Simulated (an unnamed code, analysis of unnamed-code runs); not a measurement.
## Al3GaN4 (Pm), V_Al hop (3.1 Å): attempt frequency at charge −3

Aim: the prefactor of a hop in Al3GaN4 (Pm) (V_Al hop (3.1 Å), charge −3) from the modes of the moving atom at the start and at the top of a path found beforehand. Model: a cell of 96 host atoms with 1 Al taken out.

Program: the unnamed code. Level of theory: plane-wave PAW DFT, PBEsol; finite-difference force constants of the moving atom alone. Results are calculated unless marked as measured.

## 1. The structure

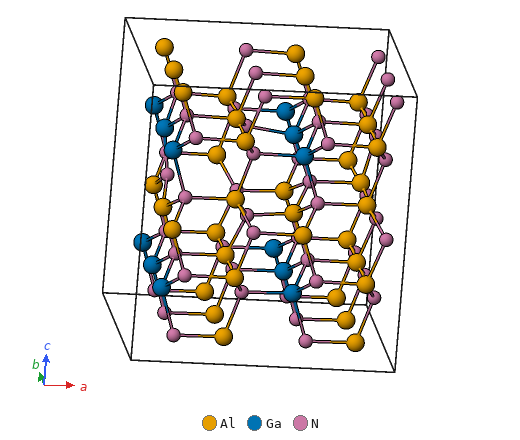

Start, viewed slightly off an axis; aluminium orange, gallium blue, nitrogen pink.

The cell holds 95 atoms: 35 Al, 12 Ga and 48 N. Cell: a = 10.087 Å, b = 9.390 Å, c = 10.836 Å, α = 90.0°, β = 90.0°, γ = 90.0°. It derives from Al3GaN4 (space group Pm). Nearest the centre at fractional (0.625, 0.583, 0.625): N78 at 1.23 Å, Al73 at 1.52 Å, N95 at 2.15 Å, N93 at 2.63 Å, Ga91 at 2.64 Å, Al75 at 2.65 Å, Al66 at 2.65 Å, N92 at 2.67 Å. The cell carries charge −3.

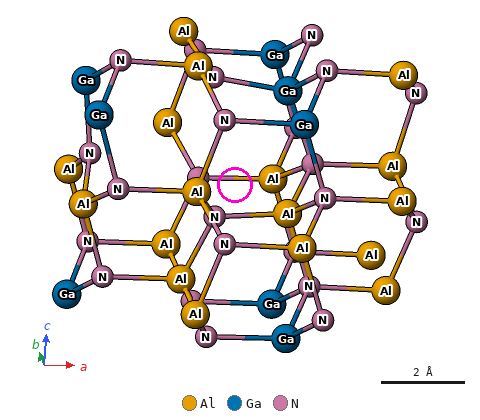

The atoms within 5 Å of the centre. A ring marks the middle of the ideal hop wherever no atom is near it.

The cell's shortest repeat is 9.4 Å.

## 2. Vibrations of the moving atom at the start point

Harmonic transition-state theory takes the prefactor from the modes at the minimum and at the top. Only the moving atom is displaced, by 0.02 Å, which takes six displaced runs and a reference; the host's atoms are held.

Input file qm3.start.modes/input.yaml:

```yaml
crystal:
  lattice:
    - [10.08692303, 0.0, 0.00025291]
    - [0.0, 9.39015873, 0.0]
    - [-0.00644803, 0.0, 10.83602103]
  atoms:
    - { symbol: Al, position: [0.249543, 0.16654633, 0.08274357] }
    - { symbol: Al, position: [-0.00043016, 0.16660779, 0.41802037] }
    - { symbol: Al, position: [-0.00040797, 3.741e-05, 0.1656089] }
    - { symbol: Ga, position: [0.25030203, -2.001e-05, 0.33372167] }
    - { symbol: "N", position: [0.05565899, 0.00115832, 0.33204579] }
    - { symbol: "N", position: [0.0606147, 0.16657251, 0.08278677] }
    - { symbol: "N", position: [0.31270598, 0.16660458, 0.42045854] }
    - { symbol: "N", position: [0.31041641, 0.00083374, 0.16293369] }
    - { symbol: Al, position: [0.25178322, 0.16654097, 0.58475984] }
    - { symbol: Al, position: [8.762e-05, 0.16661755, 0.91611005] }
    - { symbol: Al, position: [0.00043428, 0.00019414, 0.66505151] }
    - { symbol: Ga, position: [0.25113502, -0.00137552, 0.83231083] }
    - { symbol: "N", position: [0.05663298, 1.61e-05, 0.83311776] }
    - { symbol: "N", position: [0.06252617, 0.16657201, 0.58307312] }
    - { symbol: "N", position: [0.31231499, 0.16662155, 0.91999726] }
    - { symbol: "N", position: [0.31180108, 0.00031831, 0.66345566] }
    - { symbol: Al, position: [0.25071832, 0.49985387, 0.08338099] }
    - { symbol: Al, position: [0.00043044, 0.49933941, 0.41691089] }
    - { symbol: Al, position: [-0.00039311, 0.33312723, 0.16559928] }
    - { symbol: Ga, position: [0.25029909, 0.33316084, 0.3336967] }
    - { symbol: "N", position: [0.05567269, 0.33202366, 0.33204588] }
    - { symbol: "N", position: [0.06155118, 0.49944865, 0.08434028] }
    - { symbol: "N", position: [0.3127556, 0.4992631, 0.41878509] }
    - { symbol: "N", position: [0.31042962, 0.33225898, 0.16291993] }
    - { symbol: Al, position: [0.25214186, 0.50122303, 0.58436055] }
    - { symbol: Al, position: [0.00017882, 0.5006648, 0.91706116] }
    - { symbol: Al, position: [0.00047356, 0.33297204, 0.66503542] }
    - { symbol: Ga, position: [0.25115338, 0.33449966, 0.83230568] }
    - { symbol: "N", position: [0.05666314, 0.33320523, 0.83310989] }
    - { symbol: "N", position: [0.06031518, 0.49459137, 0.58024066] }
    - { symbol: "N", position: [0.31338905, 0.49874509, 0.92159687] }
    - { symbol: "N", position: [0.31179678, 0.33276423, 0.6634672] }
    - { symbol: Al, position: [0.25069222, 0.83324678, 0.08339329] }
    - { symbol: Al, position: [0.00044368, 0.83385963, 0.41691923] }
    - { symbol: Al, position: [6.665e-05, 0.66658414, 0.16564723] }
    - { symbol: Ga, position: [0.25128748, 0.66656431, 0.33393835] }
    - { symbol: "N", position: [0.056644, 0.66659655, 0.33235152] }
    - { symbol: "N", position: [0.06152703, 0.8337119, 0.08434594] }
    - { symbol: "N", position: [0.3127535, 0.83393026, 0.41881863] }
    - { symbol: "N", position: [0.31173142, 0.66655288, 0.16275586] }
    - { symbol: Al, position: [0.25210643, 0.83186829, 0.5843843] }
    - { symbol: Al, position: [0.00016936, 0.83256996, 0.91706416] }
    - { symbol: Al, position: [0.013116, 0.66658141, 0.66542736] }
    - { symbol: Ga, position: [0.25514027, 0.666552, 0.83134608] }
    - { symbol: "N", position: [0.05583553, 0.66661869, 0.8375323] }
    - { symbol: "N", position: [0.06027967, 0.83857132, 0.58025554] }
    - { symbol: "N", position: [0.31334635, 0.83449858, 0.92160712] }
    - { symbol: "N", position: [0.27951087, 0.66654227, 0.66309323] }
    - { symbol: Al, position: [0.74942889, 0.16655025, 0.08332641] }
    - { symbol: Al, position: [0.50185327, 0.16660896, 0.42037756] }
    - { symbol: Al, position: [0.49992271, 0.0012997, 0.16583029] }
    - { symbol: Ga, position: [0.74695629, -0.0011485, 0.33438721] }
    - { symbol: "N", position: [0.55392125, 0.00225025, 0.33071575] }
    - { symbol: "N", position: [0.56069283, 0.16657373, 0.08198016] }
    - { symbol: "N", position: [0.81162061, 0.1665969, 0.42069331] }
    - { symbol: "N", position: [0.81119945, 0.00011644, 0.16324155] }
    - { symbol: Al, position: [0.74684543, 0.16653626, 0.58517584] }
    - { symbol: Al, position: [0.50060235, 0.16662156, 0.91558634] }
    - { symbol: Al, position: [0.50279917, -0.00529075, 0.664108] }
    - { symbol: Ga, position: [0.74924553, -0.00086754, 0.83221092] }
    - { symbol: "N", position: [0.55562358, 0.0003728, 0.83394555] }
    - { symbol: "N", position: [0.55920447, 0.16655142, 0.58652717] }
    - { symbol: "N", position: [0.81273101, 0.16660644, 0.92036291] }
    - { symbol: "N", position: [0.81372917, 0.00115229, 0.66396084] }
    - { symbol: Al, position: [0.74856018, 0.4998323, 0.08190947] }
    - { symbol: Al, position: [0.50267309, 0.50015072, 0.42107157] }
    - { symbol: Al, position: [0.49993289, 0.33186271, 0.16583035] }
    - { symbol: Ga, position: [0.74695301, 0.33428205, 0.33437758] }
    - { symbol: "N", position: [0.55393936, 0.33092222, 0.33070368] }
    - { symbol: "N", position: [0.5605288, 0.49675197, 0.08651341] }
    - { symbol: "N", position: [0.81453558, 0.50049216, 0.41783615] }
    - { symbol: "N", position: [0.81122361, 0.33299557, 0.16323713] }
    - { symbol: Al, position: [0.74755826, 0.50171047, 0.58404376] }
    - { symbol: Al, position: [0.50260783, 0.50258053, 0.91632965] }
    - { symbol: Al, position: [0.50279614, 0.33843536, 0.66410855] }
    - { symbol: Ga, position: [0.74927474, 0.33400988, 0.83220308] }
    - { symbol: "N", position: [0.55563272, 0.33288585, 0.83392314] }
    - { symbol: "N", position: [0.56963166, 0.48207226, 0.57365083] }
    - { symbol: "N", position: [0.81417658, 0.49838, 0.92016988] }
    - { symbol: "N", position: [0.81376438, 0.3319362, 0.66394525] }
    - { symbol: Al, position: [0.74854159, 0.83325708, 0.08190602] }
    - { symbol: Al, position: [0.50266078, 0.83305863, 0.42105829] }
    - { symbol: Al, position: [0.50164993, 0.66658472, 0.16478507] }
    - { symbol: Ga, position: [0.74847191, 0.66656031, 0.33307493] }
    - { symbol: "N", position: [0.55512536, 0.66658945, 0.33152757] }
    - { symbol: "N", position: [0.56051381, 0.83640006, 0.08649356] }
    - { symbol: "N", position: [0.81454784, 0.83272549, 0.41781752] }
    - { symbol: "N", position: [0.81133526, 0.66655778, 0.16176241] }
    - { symbol: Al, position: [0.74756456, 0.83134141, 0.58403063] }
    - { symbol: Al, position: [0.50258845, 0.83065076, 0.91632531] }
    - { symbol: Ga, position: [0.74519113, 0.6665726, 0.82903659] }
    - { symbol: "N", position: [0.56254979, 0.6666121, 0.85257033] }
    - { symbol: "N", position: [0.56961951, 0.85106356, 0.57363329] }
    - { symbol: "N", position: [0.81415855, 0.83483977, 0.92016992] }
    - { symbol: "N", position: [0.81954621, 0.66653078, 0.66246275] }
  symmetry: { detect: false }
total_charge: -3
basis:
  ecutwfc: 420
  xc_grid: 2
hamiltonian:
  xc: pbesol
kpoints:
  mp_grid: { grid: [1, 1, 1], shift: [0.25, 0.25, 0.25] }
scf:
  occupations: { method: fixed }
  max_iter: 100
phonons:
  supercell: [1, 1, 1]
  displaced_sites: [72]
  amplitude: 0.02
```

Launch:

```sh
$ dft run input.yaml --threads 32 --pin off --max-ram 84787MiB --backend cuda --events-out ev --progress --plain --runs-dir out --max-vram 78GiB
```

Numbers of over 12 decimals in the logs are rounded to 6 here.

Output:

```text
[... repeated set-up lines and file paths are left out, and long positions are rounded to six places ...]
Engine: dft, aarch64-unknown-linux-gnu
Pseudopotentials: kind: paw
Pseudopotential: Al, paw, valence charge 3, recommended cutoff 420 eV (normal), Al.paw
Pseudopotential: Ga, paw, valence charge 13, recommended cutoff 420 eV (normal), Ga.paw
Pseudopotential: N, paw, valence charge 5, recommended cutoff 420 eV (normal), N.paw
Functional definition: PBEsol
  exchange = pbesol_x
  correlation = pbesol_c
[...]
Crystal: 95 atoms, lattice volume = 1026.364 Å³
Basis set: ecut = 420 eV, 20007 PW (Γ), exchange–correlation on 144×128×150 points (8 copies of the dense FFT grid, shifted against one another)
Bands: 347, of which v1, the nominal top of the filled ones, is band 252 counted from 1 (251 counted from 0)
Symmetry: 1 space group operations
k-points: 1
Non-local potential: Al, projectors of the file, l = 0: 2, l = 1: 2, l = 2: 1
Non-local potential: Ga, projectors of the file, l = 0: 2, l = 1: 2, l = 2: 3, l = 3: 1
Non-local potential: N, projectors of the file, l = 0: 2, l = 1: 2, l = 2: 1
PAW form: soft (Blöchl's): semilocal exchange-correlation on the pseudo side does not see the compensation charge
PAW frozen core: Al, regenerated for the run's functional, and the local potential with it (the file was generated under x = pbe(κ = 0.804, μ = 0.219515), c = pbe(β = 0.066725))
PAW frozen core: Ga, regenerated for the run's functional, and the local potential with it (the file was generated under x = pbe(κ = 0.804, μ = 0.219515), c = pbe(β = 0.066725))
PAW frozen core: N, regenerated for the run's functional, and the local potential with it (the file was generated under x = pbe(κ = 0.804, μ = 0.219515), c = pbe(β = 0.066725))
PAW one-centre angular grid: Al, 110 points (default); XC on 64 Gauss nodes
PAW one-centre angular grid: Ga, 590 points (default); XC on 64 Gauss nodes
PAW one-centre angular grid: N, 110 points (default); XC on 64 Gauss nodes
Initial density: superposition of atomic densities (neutral atoms scaled as one to the charged cell's electrons: chi_scale 0, normalization atom), corrected by the library's trained network
Initial wavefunctions: pseudopotential atomic-orbital guess
[...]
Functional: x = pbesol(κ = 0.804, μ = 0.123457), c = pbesol(β = 0.046)
SCF iter   1: F=—  HF=-81530.796832 eV  |F-HF|=—  |Δ(HF+E_count)|=         —  Δρ=2.33e-2  dr2=5.06e0  ethr=1.77e-3  ⟨swp⟩=4.0  Hψ=1248  notcnv=0  defer=91
preconditioner: auto → Resta (q_TF=auto, 2.423 Å⁻¹)  ε∞=4.3  [insulator: Δε(μ)=3.499 eV  Ē_g=14.301 eV  n_scr=252 (ndim 8)  ℏωp=26.0 eV  f_vac=0.001  ε∞_Penn≈4.3]
SCF iter   2: F=—  HF=-81529.198888 eV  |F-HF|=—  |Δ(HF+E_count)|=    1.60e0  Δρ=5.16e-3  dr2=3.80e-1  ethr=1.00e-3  ⟨swp⟩=2.0  Hψ=613  notcnv=0  defer=91
[...]
SCF iter  13: F=-81529.001769 eV  HF=-81529.001769 eV  |F-HF|=2.91e-11  |Δ(HF+E_count)|=   1.14e-9  Δρ=1.04e-7  dr2=1.20e-10  ethr=1.00e-12  ⟨swp⟩=18.0  Hψ=2497  notcnv=0
SCF 1 converged in 13 iterations: F = -81529.001769 eV  dr2 = 1.20e-10
  greatest PAW one-centre occupation: 0.996 electrons in one spin orbital (limit 2), on the Ga atom at site 43 (counted from 0), in its partial waves of l = 2
[...]
iter 1 solved again at ethr=2.93e-7 eV; its pass at ethr=3.10e-3 eV (dr2=1.48e-3 eV) is discarded
SCF iter   1: F=—  HF=-81528.998579 eV  |F-HF|=—  |Δ(HF+E_count)|=         —  Δρ=4.49e-4  dr2=1.70e-3  ethr=2.93e-7  ⟨swp⟩=2.0  Hψ=928  notcnv=0  defer=88
SCF iter   2: F=—  HF=-81528.998246 eV  |F-HF|=—  |Δ(HF+E_count)|=   3.34e-4  Δρ=1.62e-4  dr2=2.34e-4  ethr=2.93e-7  ⟨swp⟩=3.0  Hψ=411  notcnv=0  defer=88
[...]
SCF iter  10: F=-81528.996955 eV  HF=-81528.996955 eV  |F-HF|=5.82e-11  |Δ(HF+E_count)|=  1.16e-10  Δρ=5.86e-8  dr2=3.69e-11  ethr=1.00e-12  ⟨swp⟩=4.0  Hψ=1000  notcnv=0
SCF 2 converged in 10 iterations: F = -81528.996955 eV  dr2 = 3.69e-11
[...]
iter 1 solved again at ethr=1.11e-9 eV; its pass at ethr=3.10e-3 eV (dr2=5.61e-6 eV) is discarded
[...]
SCF 3 converged in 6 iterations: F = -81528.996589 eV  dr2 = 8.93e-11
[...]
SCF 4 converged in 9 iterations: F = -81528.997996 eV  dr2 = 6.04e-11
[...]
SCF 5 converged in 6 iterations: F = -81528.998158 eV  dr2 = 6.25e-11
[...]
SCF 6 converged in 9 iterations: F = -81528.997969 eV  dr2 = 4.82e-11
[...]
SCF 7 converged in 6 iterations: F = -81528.998153 eV  dr2 = 6.54e-11
SCF converged after 13 iterations
[...]
[... 1 atom left out ...]
  atom  89  Al     0.00210790     0.00258019    -0.00656966
  [... 1 atom left out ...]
  atom  91  Ga     0.00639495    -0.00266451     0.01942379
  atom  92  N     -0.00253732    -0.00137160    -0.01553566
  atom  93  N     -0.00116677    -0.01230648     0.00475195
  [... 1 atom left out ...]
  atom  95  N      0.00386922     0.00124564    -0.00894896
  max |Σ_I F_I| component: 1.37e-4 eV/Å
--- Band table (eV) ---
  k-point 0: bands = ["-7.8115", "-7.4639", "-7.4206", "-7.3572", [... 54 left out ...] "-5.5054", "-5.4974", "-5.4895", "-5.482"]
--- Phonons: 6 displaced members + reference (amplitude 0.02 Å, Σ member SCF iterations 46) ---
  symmetry images taken by strict's conditions (phonons.symmetry_images: auto; settled by no image being taken that strict refuses)
  force constants formed among 1 of 95 sites (Al 72); the other 94 at rest. The modes move the named sites alone.
  the frequencies, the zero-point energy and the sums are of the block with the acoustic sum rule laid on its rows. Row sums over every site: 4.7e-4 eV/Å² at the most
  transpose residual: 4.8e-3 eV/Å²
  largest component of a force at the reference: 7.3e-3 eV/Å on a named site, 1.9e-2 eV/Å on a site at rest
  frequencies among the named sites at Γ of the cell (cm⁻¹): 420.34 430.59 512.64
  unstable modes among the named sites: 0
  frequencies as built, with no sum rule (cm⁻¹): 420.34 430.58 512.65
  zero-point energy: 0.084530 eV/cell   skipped modes (ω ≤ 0): 0
  not written: the harmonic force-constant file, the file of eigenvectors (these modes' are written with the force constants), the density of states and the dispersion, which are of every site
```

Wall time 3.8 s (1 × NVIDIA GB200 with 32 threads of Arm Neoverse V2, shared host); peak memory 1.7 GiB; 15 s of CPU time.

Numbers from this step:

```
free energy                : -81529.0018 eV
frequencies of moving atom : 420.3, 430.6, 512.6 cm⁻¹ (negative: imaginary)
```

The three modes are 420, 431 and 513 cm⁻¹: all real, a minimum for this atom with the others held.

[end of part 1 of 2]

[Logs are printed without paths, hosts, clocks, repeated set-up lines and the standing remarks that a program may print on its own settings, such as how far it seeks lower states.]

[Hosts, paths, dates, database ids (printed as entryN), source tags and the programs' standing remarks are cut or masked in the printed files.]
